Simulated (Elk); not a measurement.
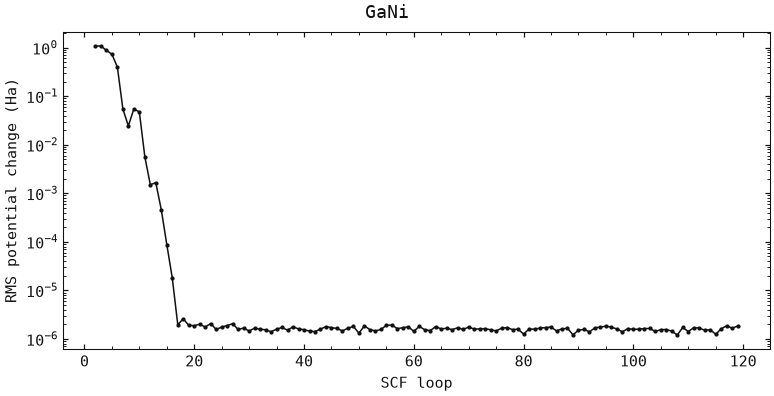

The plot shows the SCF loops of a calculation: RMS potential change. The target for the potential change is 10⁻⁶ Ha, and the program also tests an averaged energy change.

The run: GaNi (Pm-3m, 2 atoms in the cell), by DFT, PBE, all-electron APW+lo, non-relativistic limit (speed of light scaled up) (Elk 11.2.3, patched build); R·Gmax 8, smearing of 0.082 eV, 10×10×10 k-mesh, no spin polarisation.

> Was self-consistency reached?

Not converged after 120 loops. The potential change stalls around 2 × 10⁻⁶ from about step 17 on.

> Read the potential change at the first and at the last step drawn.

It starts near 1 and ends near 2 × 10⁻⁶ Ha.

The Elk run behind this (2 atoms in its input) lasted 1.7 min of wall time on one thread (processor not recorded).
